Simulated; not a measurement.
# CsPbCl3 (Pm-3m): Grüneisen parameters, part 2 of 2

Aim: how the phonons of CsPbCl3 (Pm-3m) shift with volume, and the thermal expansion that follows.

DFT PBEsol, scalar-relativistic, plane waves, PAW; PAW set soft_1.

So far, highest frequency on the path or at a solved wavevector (cm⁻¹): step 2 (the dispersion) 263.

## (4) Phonons at the other volume, volume ratio 0.97

The phonons are repeated at this volume on the same k and q meshes.

input.yaml reads:

```yaml
crystal:
  lattice:
    - [5.5619059236, 0.0, 0.0]
    - [0.0, 5.5619059236, 0.0]
    - [0.0, 0.0, 5.5619059236]
  atoms:
    - { symbol: Cs, position: [0.0, 0.0, 0.0] }
    - { symbol: Pb, position: [0.5, 0.5, 0.5] }
    - { symbol: Cl, position: [0.5, 0.5, 0.0] }
    - { symbol: Cl, position: [0.0, 0.5, 0.5] }
    - { symbol: Cl, position: [0.5, 0.0, 0.5] }
kpoints:
  mp_grid: { grid: [8, 8, 8] }
hamiltonian:
  xc: pbesol
  pseudopotentials: { kind: paw, paw: { folder: soft_1 }, xc_functional: pbe }
scf:
  occupations: { method: fixed }
output:
  eigenvalues: true
phonons:
  method: dfpt
  dielectric: true
  rigid_motions: translations
  qmesh: [2, 2, 2]
  temperatures: { t_max: 1000, t_step: 50 }
  qpath:
    path:
      - [[0.0, 0.0, 0.0], [0.0, 0.5, 0.0], [0.5, 0.5, 0.0], [0.0, 0.0, 0.0], [0.5, 0.5, 0.5], [0.0, 0.5, 0.0]]
      - [[0.5, 0.5, 0.5], [0.5, 0.5, 0.0]]
    npoints: 10
```

The run is started by

```sh
$ dft run input.yaml --threads 4 --pin off --max-ram 10240MiB --backend cpu --events-out ev --progress --plain --runs-dir out
```

Numbers of over 12 decimals in the logs are rounded to 6 here.

Log:

```text
[...]
Crystal: 5 atoms, lattice volume = 172.056 Å³
Basis set: ecut = 420 eV, 3407 PW (Γ), exchange–correlation on 80×80×80 points (8 copies of the dense FFT grid, shifted against one another)
Bands: 27, of which v1, the nominal top of the filled ones, is band 22 counted from 1 (21 counted from 0)
Symmetry: 48 space group operations
k-points: 170 of 512 (irreducible under 2 space group operations, time reversal used)
[...]
SCF iter   1: F=—  HF=-20534.040332 eV  |F-HF|=—  |Δ(HF+E_count)|=         —  Δρ=2.43e-2  dr2=2.20e0  ethr=3.10e-3  ⟨swp⟩=5.0  Hψ=19388  notcnv=0  defer=280
[...]
SCF iter   9: F=-20532.969228 eV  HF=-20532.969228 eV  |F-HF|=1.64e-10  |Δ(HF+E_count)|=   2.89e-9  Δρ=2.47e-7  dr2=9.78e-11  ethr=1.00e-12  ⟨swp⟩=17.4  Hψ=38839  notcnv=0
SCF 1 converged in 9 iterations: F = -20532.969228 eV  dr2 = 9.78e-11
[...]
DFPT response loops at Γ: preconditioner auto → Resta (q_TF=auto, 2.174 Å⁻¹)  ε∞=5.9 (no band partly filled); β = 1.00, the filter's whole step (`scf.mixing.beta` (0.50) is not read by the response loops at its default; to damp them type it under 1.00, their step now; it binds the ground state too); Broyden in place of MSR1
── the response to a field inside a basis, on 10×10×10 k-points: an SCF that follows is theirs, and a resumed run solves both again ──
Bands: 23, of which v1, the nominal top of the filled ones, is band 22 counted from 1 (21 counted from 0)
k-points: 35 of 1000
[...]
Eigensolver: Dense (35 Hₖ)
SCF iter   1: F=—  HF=-20532.957493 eV  |F-HF|=—  |Δ(HF+E_count)|=         —  Δρ=8.11e-5  dr2=2.13e-6  ethr=1.00e-1
[...]
SCF iter   3: F=-20532.957495 eV  HF=-20532.957495 eV  |F-HF|=2.18e-9  |Δ(HF+E_count)|=   7.74e-7  Δρ=3.27e-6  dr2=8.64e-9  ethr=1.40e-9
SCF 1 converged in 3 iterations: F = -20532.957495 eV  dr2 = 8.64e-9
[...]
WARN: field response: ε∞ stands inside a basis, on 10×10×10 points; the force constants stand on the 8×8×8 k-mesh, whose period is 12.82 times the interband length at k = (-0.5000, -0.5000, -0.5000), direct gap 1.703 eV, under 14: take them and everything formed from them as unconverged, and compare with a denser kpoints.mp_grid
NSCF: frozen V_eff on 35 k-points
[...]
SCF converged after 9 iterations
Free energy (F): -20532.969228 eV
[...]
Internal energy: -20532.969228 eV  (E = F + TS)
E sigma→0 (E₀):  -20532.969228 eV
Fermi energy:    4.408890 eV
[...]
--- Band table (eV; the first three rows and the last of 170) ---
  k-point 0: bands = [... 18 lower, 1.5811, 1.7023, 1.7023, 1.7023, 7.4909, 8.4328, 8.4328, 9.3364, ... 1 higher]
  k-point 1: bands = [... 18 lower, 1.5656, 1.6848, 1.6848, 1.7027, 7.6485, 8.5437, 8.5505, 9.3918, ... 1 higher]
  k-point 2: bands = [... 18 lower, 1.5287, 1.6419, 1.6419, 1.8137, 8.0335, 8.8352, 8.8606, 9.1000, ... 1 higher]
  k-point 169: bands = [... 18 lower, 2.0371, 2.0371, 2.0371, 4.4089, 6.1120, 6.1120, 6.1120, 9.2558, ... 1 higher]
--- Phonons (Γ-DFPT): 4 representative perturbations + reference, on 170 of 512 k-points (Σ response iterations 14) ---
  k mesh reduced under 2 symmetry operations, with k and −k counted as one. Each operation leaves every solved perturbation unchanged. A smaller set is not considered because the run solves the response to a homogeneous field
  ASR residual: 1.002e-4 → 0.000e0 eV/Å²; symmetrization residual: 3.314e-5 eV/Å²
  ASR residual per site (eV/Å²): 9.53e-5 4.42e-5 1.00e-4 1.00e-4 1.00e-4
[...]
ε∞ (high-frequency dielectric tensor):
        4.176524     0.000000     0.000000
        0.000000     4.176524     0.000000
        0.000000     0.000000     4.176524
  softest optical mode at Γ: -16.80 cm⁻¹; the repairs (sum rule, projections) moved no ω² at Γ by more than (2.14 cm⁻¹)²
  Born effective charges Z* (e; rows j = field, columns β = displacement):
    site 0:
         1.32651    0.00000   -0.00000
         0.00000    1.32651    0.00000
        -0.00000    0.00000    1.32651
    site 1:
         3.97971    0.00000   -0.00000
        -0.00000    3.97971    0.00000
        -0.00000    0.00000    3.97971
    site 2:
        -0.71786   -0.00000   -0.00000
         0.00000   -0.71786    0.00000
        -0.00000    0.00000   -3.87050
    site 3:
        -3.87050    0.00000   -0.00000
         0.00000   -0.71786    0.00000
         0.00000    0.00000   -0.71786
    site 4:
        -0.71786   -0.00000    0.00000
        -0.00000   -3.87050    0.00000
        -0.00000    0.00000   -0.71786
  Z* charge neutrality: 7.540e-3 e pre-enforcement
  solved inside a basis spanned on kpoints, on 10×10×10 k-points, its susceptibility summed on 12×12×12: ε∞ is read to err by 1.9e-2, Z* by 3.8e-2 e (field_mesh: kpoints solves on kpoints); Z* is corrected for what the basis lacks
  optical modes at Γ without the LO–TO term, one row a degenerate level:
      ω (cm⁻¹)  modes    IR ((D/Å)²/amu)
        -16.80      3             2.6715
         10.81      3             0.0000
         46.25      3             0.6301
        156.78      3            34.1658
  optical modes at Γ + LO–TO along q̂ = [1.0000, 0.0000, 0.0000]:
      ω (cm⁻¹)  modes    IR ((D/Å)²/amu)
        -16.80      2             1.7810
         10.81      3             0.0000
         25.52      1             0.0999
         46.25      2             0.4201
         50.31      1             0.0753
        156.78      2            22.7772
        245.61      1            12.3140
  optical modes at Γ + LO–TO along q̂ = [0.0000, 1.0000, 0.0000]:
      ω (cm⁻¹)  modes    IR ((D/Å)²/amu)
        -16.80      2             1.7810
         10.81      3             0.0000
         25.52      1             0.0999
         46.25      2             0.4201
         50.31      1             0.0753
        156.78      2            22.7772
        245.61      1            12.3140
  optical modes at Γ + LO–TO along q̂ = [0.0000, 0.0000, 1.0000]:
      ω (cm⁻¹)  modes    IR ((D/Å)²/amu)
        -16.80      2             1.7810
         10.81      3             0.0000
         25.52      1             0.0999
         46.25      2             0.4201
         50.31      1             0.0753
        156.78      2            22.7772
        245.61      1            12.3140
--- Phonons (arbitrary-q DFPT): 4 irreducible q on the 2×2×2 mesh ---
[...]
interpolated dispersion: 63 rows × 15 modes
[...]
```

Wall time 8 min (4 threads of Arm Neoverse V1, shared host); peak memory 3.3 GiB.

Numbers from this step:

| Item | Value |
| --- | --- |
| sum-rule residual before enforcement | 1.00e-4 eV/Å² |
| miss of the charge sum rule | 0.007540 e |
| estimated error of the dielectric tensor | 0.01906 |
| estimated error of the Born charges | 0.03786 e |
| lowest frequency on the path | -52.91 cm⁻¹ |
| highest frequency on the path or at a solved wavevector | 275.8 cm⁻¹ |
| highest optical mode at the zone centre (no LO-TO term) | 156.8 cm⁻¹ |
| lowest optical zone-centre mode | -16.8 cm⁻¹ |
| mean high-frequency dielectric constant | 4.176 |
| largest Born charge (third of the trace) | 3.980 e |
| top of the zone-centre spectrum with the field | 245.6 cm⁻¹ |
| lowest mode on the q mesh (acoustic modes at Γ apart) | -52.91 cm⁻¹ |

Frequencies (cm⁻¹) solved at each irreducible wavevector; negative means imaginary. Frequencies by wavevector, by row:

| q in reciprocal lattice units | star | mode 1 | mode 2 | mode 3 | mode 4 | mode 13 | mode 14 | mode 15 |
| --- | --- | --- | --- | --- | --- | --- | --- | --- |
| 0 0 0 | 1 | -16.8 | -16.8 | -16.8 | 0 | 156.8 | 156.8 | 156.8 |
| 0 0 -0.5 | 3 | -2.6 | -2.6 | 9 | 9 | 157.1 | 157.1 | 261.8 |
| 0 -0.5 -0.5 | 3 | -52.5 | -17.4 | -17.4 | 14.1 | 157.2 | 237.2 | 270.1 |
| -0.5 -0.5 -0.5 | 1 | -52.9 | -52.9 | -52.9 | 9.6 | 236.9 | 236.9 | 275.8 |

The highest optical mode at the zone centre (no LO-TO term) is 156.8 cm⁻¹, +20.8 cm⁻¹ against the base run.

The log warns of the k mesh: “the force constants stand on the 8×8×8 k-mesh, whose period is 12.82 times the interband length at k = (-0.5000, -0.5000, -0.5000), direct gap 1.703 eV, under 14: take them and everything formed from them as unconverged”.

## (5) Relaxing at another volume, volume ratio 1.03

The volume is scaled by 1.03 and held; symmetry leaves nothing to relax, so this is a single point. The modes can then be followed against volume.

input.yaml, the sections that differ from step 4:

```yaml
crystal:
  lattice:
    - [5.6742979404, 0.0, 0.0]
    - [0.0, 5.6742979404, 0.0]
    - [0.0, 0.0, 5.6742979404]
  atoms:
    - { symbol: Cs, position: [0.0, 0.0, 0.0] }
    - { symbol: Pb, position: [0.5, 0.5, 0.5] }
    - { symbol: Cl, position: [0.5, 0.5, 0.0] }
    - { symbol: Cl, position: [0.0, 0.5, 0.5] }
    - { symbol: Cl, position: [0.5, 0.0, 0.5] }
output:
  forces: true
  stress: true
  eigenvalues: true
# kpoints, hamiltonian, scf: as in step 4
# phonons: removed
```

Log:

```text
[...]
Crystal: 5 atoms, lattice volume = 182.699 Å³
Basis set: ecut = 420 eV, 3575 PW (Γ), exchange–correlation on 80×80×80 points (8 copies of the dense FFT grid, shifted against one another)
Bands: 27, of which v1, the nominal top of the filled ones, is band 22 counted from 1 (21 counted from 0)
Symmetry: 48 space group operations
[...]
k-points: 35 of 512
[...]
k-point 0: bands = [... 18 lower, 1.1604, 1.2519, 1.2519, 1.2519, 6.9121, 7.9806, 7.9807, 8.8496, ... 1 higher]
  k-point 1: bands = [... 18 lower, 1.1463, 1.2370, 1.2370, 1.2476, 7.0553, 8.0774, 8.0879, 8.8670, ... 1 higher]
  k-point 2: bands = [... 18 lower, 1.1111, 1.2021, 1.2021, 1.3141, 7.3798, 8.1353, 8.3705, 8.4463, ... 1 higher]
  k-point 34: bands = [... 18 lower, 1.5669, 1.5669, 1.5669, 3.5045, 5.4731, 5.4731, 5.4731, 8.6774, ... 1 higher]
[key lines of the parts left out:]
SCF converged after 7 iterations
Free energy (F): -20532.970087 eV
Fermi energy:    3.504530 eV
P = ⅓ Tr σ = -0.6965 GPa (-6.965 kbar)
```

Wall time 3.3 s (4 threads); peak memory 0.54 GiB; 12 s of CPU time.

This step gave:

* pressure: -0.6965 GPa
* gap on the k-mesh: 1.969 eV
* volume per atom: 36.54 Å³
* direct gap on mesh: 1.969 eV

The run ends at a pressure of -0.70 GPa.

## (6) Phonons at the other volume, volume ratio 1.03

The phonons are repeated at this volume on the same k and q meshes.

input.yaml, as its differences from that of step 5:

```diff
@@ -19,4 +19,13 @@
 output:
-  forces: true
-  stress: true
   eigenvalues: true
+phonons:
+  method: dfpt
+  dielectric: true
+  rigid_motions: translations
+  qmesh: [2, 2, 2]
+  temperatures: { t_max: 1000, t_step: 50 }
+  qpath:
+    path:
+      - [[0.0, 0.0, 0.0], [0.0, 0.5, 0.0], [0.5, 0.5, 0.0], [0.0, 0.0, 0.0], [0.5, 0.5, 0.5], [0.0, 0.5, 0.0]]
+      - [[0.5, 0.5, 0.5], [0.5, 0.5, 0.0]]
+    npoints: 10
```

Log:

```text
[...]
Crystal: 5 atoms, lattice volume = 182.699 Å³
Basis set: ecut = 420 eV, 3575 PW (Γ), exchange–correlation on 80×80×80 points (8 copies of the dense FFT grid, shifted against one another)
Bands: 27, of which v1, the nominal top of the filled ones, is band 22 counted from 1 (21 counted from 0)
Symmetry: 48 space group operations
k-points: 170 of 512 (irreducible under 2 space group operations, time reversal used)
[...]
ω (cm⁻¹)  modes    IR ((D/Å)²/amu)
[...]
optical modes at Γ + LO–TO along q̂ = [0.0000, 0.0000, 1.0000]:
      ω (cm⁻¹)  modes    IR ((D/Å)²/amu)
[...]
56.13      2             1.1628
         60.07      1             0.0385
        114.52      2            21.2689
        218.61      1            11.9147
--- Phonons (arbitrary-q DFPT): 4 irreducible q on the 2×2×2 mesh ---
[...]
interpolated dispersion: 63 rows × 15 modes
[...]
[key lines of the parts left out:]
SCF converged after 10 iterations
Free energy (F): -20532.970087 eV
Fermi energy:    3.504458 eV
```

The job ended after 8.5 min (4 threads; peak memory 3.5 GiB).

This step gave:

```yaml
sum_rule_residual_before_enforcement: 4.24e-5 eV/Å²
miss_of_the_charge_sum_rule: 0.003083 e
estimated_error_of_the_dielectric_tensor: 0.01233
estimated_error_of_the_born_charges: 0.02408 e
lowest_frequency_on_the_path: -43.03 cm⁻¹
highest_frequency_on_the_path_or_at_a_solved_wavevector: 250.4 cm⁻¹
highest_optical_mode_at_the_zone_centre_no_lo_to_term: 114.5 cm⁻¹
lowest_optical_zone_centre_mode: -25.15 cm⁻¹
mean_high_frequency_dielectric_constant: 3.922
largest_born_charge_third_of_the_trace: 3.924 e
top_of_the_zone_centre_spectrum_with_the_field: 218.6 cm⁻¹
lowest_mode_on_the_q_mesh_acoustic_modes_at_gamma_apart: -43.03 cm⁻¹
```

Frequencies (cm⁻¹) solved at each irreducible wavevector; negative means imaginary. Frequencies by wavevector, by row:

| q in reciprocal lattice units | star | mode 1 | mode 2 | mode 3 | mode 4 | mode 13 | mode 14 | mode 15 |
| --- | --- | --- | --- | --- | --- | --- | --- | --- |
| 0 0 0 | 1 | -25.1 | -25.1 | -25.1 | 0 | 114.5 | 114.5 | 114.5 |
| 0 0 -0.5 | 3 | -17.9 | -17.9 | 11.5 | 11.5 | 114.6 | 114.6 | 234.9 |
| 0 -0.5 -0.5 | 3 | -42.6 | -23.1 | -23.1 | -7.5 | 114.6 | 204.8 | 244.2 |
| -0.5 -0.5 -0.5 | 1 | -43 | -43 | -43 | -18.2 | 204.5 | 204.5 | 250.4 |

The highest optical mode at the zone centre (no LO-TO term) is 114.5 cm⁻¹, -21.5 cm⁻¹ against the base run.

## (7) Grüneisen parameters

The Grüneisen parameter of a mode is minus the logarithmic change of its frequency with volume, −d ln ω / d ln V; weighted by heat capacity it gives the expansion.

Numbers from this step:

```
bulk modulus              : 25.1 GPa
gap deformation potential : 4.422 eV
```

Phonon branches along the path, in cm⁻¹:

| point | branch 1 | branch 2 | branch 3 | branch 4 | branch 12 | branch 13 | branch 14 | branch 15 |
| --- | --- | --- | --- | --- | --- | --- | --- | --- |
| Γ | -22 | -22 | 0 | 0 | 56 | 136 | 136 | 232 |
| X | -13 | -13 | 10 | 10 | 111 | 136 | 136 | 248 |
| M | -48 | -21 | -21 | 8 | 103 | 136 | 221 | 257 |
| Γ | -22 | -22 | 0 | 0 | 56 | 136 | 136 | 232 |
| R | -48 | -48 | -48 | -12 | 98 | 220 | 220 | 263 |
| X | -13 | -13 | 10 | 10 | 111 | 136 | 136 | 248 |
| jump to R | -48 | -48 | -48 | -12 | 98 | 220 | 220 | 263 |
| M | -48 | -21 | -21 | 8 | 103 | 136 | 221 | 257 |

The same for volume x 0.97:

| point | branch 1 | branch 2 | branch 3 | branch 4 | branch 12 | branch 13 | branch 14 | branch 15 |
| --- | --- | --- | --- | --- | --- | --- | --- | --- |
| Γ | -17 | -17 | 0 | 0 | 50 | 157 | 157 | 246 |
| X | -3 | -3 | 9 | 9 | 113 | 157 | 157 | 262 |
| M | -52 | -17 | -17 | 14 | 106 | 157 | 237 | 270 |
| Γ | -17 | -17 | 0 | 0 | 50 | 157 | 157 | 246 |
| R | -53 | -53 | -53 | 10 | 103 | 237 | 237 | 276 |
| X | -3 | -3 | 9 | 9 | 113 | 157 | 157 | 262 |
| R | -53 | -53 | -53 | 10 | 103 | 237 | 237 | 276 |
| M | -52 | -17 | -17 | 14 | 106 | 157 | 237 | 270 |

The same for volume x 1.03:

| point | branch 1 | branch 2 | branch 3 | branch 4 | branch 12 | branch 13 | branch 14 | branch 15 |
| --- | --- | --- | --- | --- | --- | --- | --- | --- |
| Γ | -25 | -25 | -6 | 0 | 60 | 114 | 114 | 219 |
| X | -18 | -18 | 12 | 12 | 109 | 115 | 115 | 235 |
| M | -43 | -23 | -23 | -8 | 100 | 115 | 205 | 244 |
| Γ | -25 | -25 | -6 | 0 | 60 | 114 | 114 | 219 |
| R | -43 | -43 | -43 | -18 | 94 | 204 | 204 | 250 |
| X | -18 | -18 | 12 | 12 | 109 | 115 | 115 | 235 |
| R | -43 | -43 | -43 | -18 | 94 | 204 | 204 | 250 |
| M | -43 | -23 | -23 | -8 | 100 | 115 | 205 | 244 |

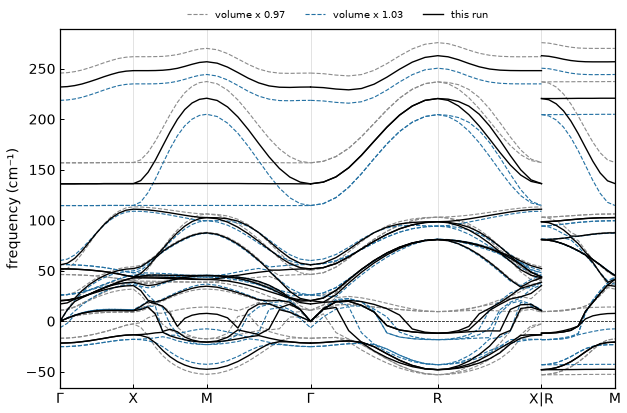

Phonon branches along the path; dashed: volume x 0.97 and volume x 1.03.

## (8) What came out

```json
{
 "bulk modulus": "25.1 GPa",
 "gap deformation potential": "4.42 eV"
}
```

No expansion is given, because modes are imaginary at one volume or more. Without the field, the highest optical mode at Γ goes from 157 to 115 cm⁻¹ as the cell grows, a Grüneisen parameter of 5.23. Branches are matched by rank, so values near crossings are rough. With the field response the log warns that the k mesh is coarse for the force constants too, so the frequencies may not be converged. Spin-orbit coupling is left out, which can matter for the heavy elements here. The PAW files were made for PBE and serve the other functionals too.

[Logs are printed without paths, hosts, clocks, repeated set-up lines and the standing remarks that a program may print on its own settings, such as how far it seeks lower states.]

[Hosts, paths, dates, database ids (printed as entryN), source tags and the programs' standing remarks are cut or masked in the printed files.]
